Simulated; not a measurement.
# CH6BFSi2: single points with varied inputs

Aim: run CH6BFSi2 under a spread of inputs, and see what each costs and gives.

Program: an electronic-structure code, Gaussian basis. Level of theory: the settings change from run to run. These are calculated values, not measurements.

### Step 1. The molecule

An earlier PBE0-D4 in a triple-zeta def2 set relaxation fixed the geometry.

SMILES `FB[SiH]1C[SiH2]1`, 11 atoms, charge 0, spin multiplicity 1.

Atoms are counted from 1 here; the program's logs count them from 0.

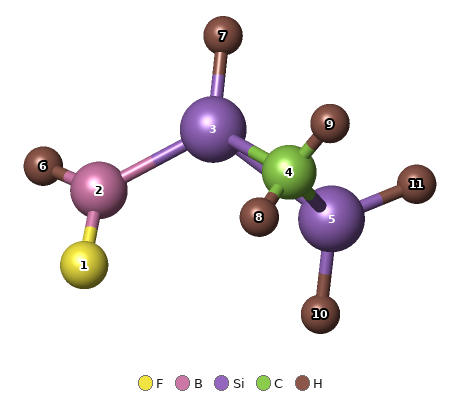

The geometry (fluorine yellow, boron pink, silicon purple, carbon green, hydrogen brown); atoms are numbered from 1 in the order of the file.

### Step 2. rPW86-PBE/def2-mTZVP

Set apart from the defaults: a point charge of 2.00 e beside it.

in.yaml

```yaml
crystal:
  periodic: [false, false, false]
  atoms:
    - {symbol: F, position_ang: [-1.975531, 1.661785, 0.563315]}
    - {symbol: B, position_ang: [-0.684184, 1.940893, 0.678241]}
    - {symbol: Si, position_ang: [0.639298, 0.460343, 0.499984]}
    - {symbol: C, position_ang: [-0.021105, -1.330670, 0.436074]}
    - {symbol: Si, position_ang: [0.313247, -0.832506, -1.342939]}
    - {symbol: H, position_ang: [-0.389089, 3.097281, 0.816550]}
    - {symbol: H, position_ang: [2.025459, 0.634190, 0.995938]}
    - {symbol: H, position_ang: [-1.056051, -1.460154, 0.743714]}
    - {symbol: H, position_ang: [0.627482, -2.093166, 0.861235]}
    - {symbol: H, position_ang: [-0.862007, -0.626912, -2.219063]}
    - {symbol: H, position_ang: [1.447781, -1.508185, -2.012748]}
basis:
  gaussian: {orbitals: def2-mTZVP, point_charges: [{charge: 2.00, position_ang: [6.973, 0.794, 0.293]}]}
hamiltonian: {xc: {name: rPW86-PBE}}
output: {forces: true}
```

On the command line:

```
dft run in.yaml --threads 4 --pin off --events-out ev --progress --plain --max-ram 10444MiB
```

Output, cut to the lines that bear on the results:

```text
Functional definition: rPW86-PBE
  name "rPW86-PBE"
  cite "Murray, Lee & Langreth, J. Chem. Theory Comput. 5, 2754 (2009) doi:10.1021/ct900365q"
  cite "Perdew, Burke & Ernzerhof, Phys. Rev. Lett. 77, 3865 (1996) doi:10.1103/PhysRevLett.77.3865"
  parent pbe
[...]
1193 factors; their error is unknown
[...]
mean field -20310.12175513 eV, -746.3832078062 hartree, gradient 2.7e-5 eV, S^2 0.000000; 0 other end points of the search recorded, 0 dependent functions left out
[...]
reference -20310.12188542 eV, -746.3832125940 hartree; 27, 27 occupied and 92, 92 virtual orbitals, 1193 factors
Total energy: -20310.12188542 eV, -746.3832125940 hartree
Atom 0 at    -1.975531     1.661785     0.563315 Å, force    -0.411603    -0.206777    -0.067659 eV/Å
Atom 1 at    -0.684184     1.940893     0.678241 Å, force     0.345111     0.533784     0.138973 eV/Å
Atom 2 at     0.639298     0.460343     0.499984 Å, force    -0.358736     0.272243     0.150674 eV/Å
Atom 3 at    -0.021105    -1.330670     0.436074 Å, force     0.134485    -0.169173     0.123817 eV/Å
Atom 4 at     0.313247    -0.832506    -1.342939 Å, force    -0.203662    -0.226348    -0.488583 eV/Å
Atom 5 at    -0.389089     3.097281     0.816550 Å, force     0.050079    -0.063401     0.004620 eV/Å
Atom 6 at     2.025459     0.634190     0.995938 Å, force     0.459694     0.046816     0.124634 eV/Å
Atom 7 at    -1.056051    -1.460154     0.743714 Å, force    -0.090246    -0.024605     0.072688 eV/Å
Atom 8 at     0.627482    -2.093166     0.861235 Å, force    -0.000609    -0.158635     0.065835 eV/Å
Atom 9 at    -0.862007    -0.626912    -2.219063 Å, force    -0.006181     0.078661    -0.070061 eV/Å
Atom 10 at     1.447781    -1.508185    -2.012748 Å, force     0.190331    -0.084905    -0.056671 eV/Å
Dipole moment:    -0.345435    -0.185126    -0.030974 e Å
```

Run time: 3 s. Hardware: 4 threads of Arm Neoverse V2, shared host.

Largest force 0.651 eV/Å, dipole 1.89 D.

### Step 3. MP2/def2-SVP

Options: high accuracy.

Edit in.yaml of step 2 so:

```diff
@@ -15,4 +15,6 @@
 basis:
-  gaussian: {orbitals: def2-mTZVP, point_charges: [{charge: 2.00, position_ang: [6.973, 0.794, 0.293]}]}
-hamiltonian: {xc: {name: rPW86-PBE}}
+  gaussian: {orbitals: def2-SVP}
+hamiltonian: {xc: {name: HF}}
+correlation: {method: mp2}
+accuracy: high
 output: {forces: true}
```

The command is unchanged.

Output, cut to the lines that bear on the results:

```text
Functional definition: HF
  name "HF"
  cite "Fock, Z. Phys. 61, 126 (1930) doi:10.1007/BF01340294"
  parent pbe
[...]
2415 factors; integrals over basis functions are off by at most 4.1e-9 eV
[...]
mean field -20218.89567555 eV, -743.0307112167 hartree, gradient 1.1e-8 eV, S^2 0.000000; 0 other end points of the search recorded, 0 dependent functions left out
13 core orbitals not correlated: weight in the atoms' cores, before any rotation towards them, 1.000 or more for the frozen orbitals, at most 0.000 for the correlated occupied ones
reference -20218.89567555 eV, -743.0307112167 hartree; 14, 14 occupied and 81, 81 virtual orbitals, 2415 factors
second order -16.29972499 eV of doubles, -0.00000000 eV of singles
[...]
Total energy: -20235.19540053 eV, -743.6297150616 hartree
Atom 0 at    -1.975531     1.661785     0.563315 Å, force    -0.348491    -0.078806    -0.034771 eV/Å
Atom 1 at    -0.684184     1.940893     0.678241 Å, force     0.145830     0.002000     0.018748 eV/Å
Atom 2 at     0.639298     0.460343     0.499984 Å, force     0.333691     0.237362     0.146353 eV/Å
Atom 3 at    -0.021105    -1.330670     0.436074 Å, force     0.000058     0.110421    -0.062073 eV/Å
Atom 4 at     0.313247    -0.832506    -1.342939 Å, force     0.032805    -0.106156    -0.436842 eV/Å
Atom 5 at    -0.389089     3.097281     0.816550 Å, force     0.060894     0.140396     0.036702 eV/Å
Atom 6 at     2.025459     0.634190     0.995938 Å, force    -0.077104    -0.031922    -0.031042 eV/Å
Atom 7 at    -1.056051    -1.460154     0.743714 Å, force    -0.342484    -0.056469     0.116648 eV/Å
Atom 8 at     0.627482    -2.093166     0.861235 Å, force     0.202065    -0.256748     0.149144 eV/Å
Atom 9 at    -0.862007    -0.626912    -2.219063 Å, force     0.062516    -0.002384     0.055584 eV/Å
Atom 10 at     1.447781    -1.508185    -2.012748 Å, force    -0.069780     0.042306     0.041548 eV/Å
Dipole moment:     0.093925    -0.090415     0.044264 e Å
```

Wall time 4.1 s (4 threads of Arm Neoverse V2, shared host); peak memory 0.51 GiB.

Largest force 0.451 eV/Å, dipole 0.66 D.

### Step 4. CCSD(T)/def2-mTZVP

Set apart from the defaults: charge +1, multiplicity 2, restricted open-shell orbitals.

Edit in.yaml of step 3 so:

```diff
@@ -15,6 +15,6 @@
 basis:
-  gaussian: {orbitals: def2-SVP}
+  gaussian: {orbitals: def2-mTZVP}
+total_charge: 1
+magnetization: {spin_polarized: false, initial_magnetization: 1}
 hamiltonian: {xc: {name: HF}}
-correlation: {method: mp2}
-accuracy: high
-output: {forces: true}
+correlation: {method: ccsd_t}
```

The command is unchanged.

Output, cut to the lines that bear on the results:

```text
Functional definition: HF
  name "HF"
  cite "Fock, Z. Phys. 61, 126 (1930) doi:10.1007/BF01340294"
  parent pbe
[...]
1078 factors; integrals over basis functions are off by at most 1.2e-3 eV
[...]
mean field -20221.19961006 eV, -743.1153792482 hartree, gradient 2.2e-6 eV, S^2 0.750000; 2 other end points of the search recorded, 0 dependent functions left out
[...]
determinant -20221.19961006 eV, -743.1153792482 hartree, with singles and doubles -20237.43723281 eV, -743.7121008783 hartree
determinant -20219.96177653 eV, -743.0698897052 hartree, with singles and doubles -20236.19033911 eV, -743.6662783799 hartree
13 core orbitals not correlated: weight in the atoms' cores, before any rotation towards them, 1.000 or more for the frozen orbitals, at most 0.000 for the correlated occupied ones
reference -20221.19961006 eV, -743.1153792482 hartree; 14, 13 occupied and 92, 93 virtual orbitals, 1078 factors
second order -14.89168231 eV of doubles, -0.03120363 eV of singles
cycle   1  -16.19992599 eV  change   -3.7e-1 eV  update   2.8e-2
[...]
cycle  13  -16.24171545 eV  change   -2.1e-5 eV  update   2.1e-5
perturbative correction -0.56516442 eV, -0.0207694092 hartree
Total energy: -20238.00648992 eV, -743.7330206912 hartree
```

Wall time 29 s (4 threads of Arm Neoverse V2, shared host); peak memory 1.3 GiB.

T1 0.020.

### Step 5. LC-wPBE/def2-TZVPD

Options: charge -1, multiplicity 2, restricted open-shell orbitals.

Edit in.yaml of step 4 so:

```diff
@@ -15,6 +15,5 @@
 basis:
-  gaussian: {orbitals: def2-mTZVP}
-total_charge: 1
+  gaussian: {orbitals: def2-TZVPD}
+total_charge: -1
 magnetization: {spin_polarized: false, initial_magnetization: 1}
-hamiltonian: {xc: {name: HF}}
-correlation: {method: ccsd_t}
+hamiltonian: {xc: {name: LC-wPBE}}
```

Launched as before.

Output, cut to the lines that bear on the results:

```text
Functional definition: LC-wPBE
  name "LC-wPBE"
  cite "Vydrov & Scuseria, J. Chem. Phys. 125, 234109 (2006) doi:10.1063/1.2409292"
  cite "Heyd & Scuseria, J. Chem. Phys. 120, 7274 (2004) doi:10.1063/1.1668634"
  cite "Ernzerhof & Perdew, J. Chem. Phys. 109, 3313 (1998) doi:10.1063/1.476928"
  cite "Perdew, Burke & Ernzerhof, Phys. Rev. Lett. 77, 3865 (1996) doi:10.1103/PhysRevLett.77.3865"
  parent pbe
[...]
1392 factors; their error is unknown
671 factors; integrals over basis functions are off by at most 2.5e-5 eV
[...]
mean field -20277.85307203 eV, -745.1973555748 hartree, gradient 5.9e-5 eV, S^2 0.750000; 0 other end points of the search recorded, 0 dependent functions left out
reference -20277.85307205 eV, -745.1973555754 hartree; 28, 27 occupied and 226, 227 virtual orbitals, 1392 factors
Total energy: -20277.85307205 eV, -745.1973555754 hartree
```

Run time: 6.5 s. Hardware: 4 threads of Arm Neoverse V2, shared host; peak memory 0.75 GiB.

### Step 6. PBE-QIDH/cc-pVDZ

This run has multiplicity 3, atoms shaken by 0.15 Å.

in.yaml

```yaml
crystal:
  periodic: [false, false, false]
  atoms:
    - {symbol: F, position_ang: [-2.072089, 1.547136, 0.791779]}
    - {symbol: B, position_ang: [-0.628305, 1.949562, 0.565020]}
    - {symbol: Si, position_ang: [0.698262, 0.405277, 0.563164]}
    - {symbol: C, position_ang: [0.147488, -1.297398, -0.012248]}
    - {symbol: Si, position_ang: [0.515219, -0.932029, -1.219852]}
    - {symbol: H, position_ang: [-0.344613, 3.186290, 0.955750]}
    - {symbol: H, position_ang: [1.893325, 0.609880, 0.785266]}
    - {symbol: H, position_ang: [-0.914889, -1.599106, 0.806528]}
    - {symbol: H, position_ang: [0.528632, -2.138600, 0.826289]}
    - {symbol: H, position_ang: [-0.919205, -0.879029, -2.317246]}
    - {symbol: H, position_ang: [1.348574, -1.534229, -2.103805]}
basis:
  gaussian: {orbitals: cc-pVDZ}
magnetization: {spin_polarized: true, initial_magnetization: 2}
hamiltonian: {xc: {name: PBE-QIDH}}
output: {forces: true}
```

The command is unchanged.

Output, cut to the lines that bear on the results:

```text
Functional definition: PBE-QIDH
  name "PBE-QIDH"
  cite "Brémond, Sancho-García, Pérez-Jiménez & Adamo, J. Chem. Phys. 141, 031101 (2014) doi:10.1063/1.4890314"
  cite "Perdew, Burke & Ernzerhof, Phys. Rev. Lett. 77, 3865 (1996) doi:10.1103/PhysRevLett.77.3865"
[...]
1019 factors; integrals over basis functions are off by at most 1.2e-3 eV
[...]
mean field -20243.93153844 eV, -743.9507622081 hartree, gradient 5.3e-6 eV, S^2 2.017427; 2 other end points of the search recorded, 0 dependent functions left out
13 core orbitals not correlated: weight in the atoms' cores, before any rotation towards them, 1.000 or more for the frozen orbitals, at most 0.000 for the correlated occupied ones
reference -20243.93155143 eV, -743.9507626855 hartree; 15, 13 occupied and 80, 82 virtual orbitals, 1019 factors
second order -18.92148710 eV of doubles, -0.00000000 eV of singles
[...]
Atom 1 at    -0.628305     1.949562     0.565020 Å, force    -2.456603     0.196557     2.090699 eV/Å
Atom 2 at     0.698262     0.405277     0.563164 Å, force    -8.984028     2.344085     0.690831 eV/Å
Atom 3 at     0.147488    -1.297398    -0.012248 Å, force   -12.519815   -14.617858    42.351429 eV/Å
Atom 4 at     0.515219    -0.932029    -1.219852 Å, force     5.250598     9.755233   -38.705463 eV/Å
Atom 5 at    -0.344613     3.186290     0.955750 Å, force    -0.338183    -2.160566    -0.829042 eV/Å
Atom 6 at     1.893325     0.609880     0.785266 Å, force     8.201350     0.939239     1.339319 eV/Å
Atom 7 at    -0.914889    -1.599106     0.806528 Å, force     2.289994     1.561237    -3.190242 eV/Å
Atom 8 at     0.528632    -2.138600     0.826289 Å, force     0.322725     2.169368    -2.505790 eV/Å
Atom 9 at    -0.919205    -0.879029    -2.317246 Å, force     2.130976     0.602578     1.518649 eV/Å
Atom 10 at     1.348574    -1.534229    -2.103805 Å, force     2.643931    -1.693860    -1.883460 eV/Å
Dipole moment:     0.715531    -0.780736     0.266993 e Å
```

Wall time 9 s (4 threads of Arm Neoverse V2, shared host); peak memory 0.39 GiB.

Largest force 46.520 eV/Å, dipole 5.25 D, ⟨S²⟩ 2.017.

[end of part 1 of 2]
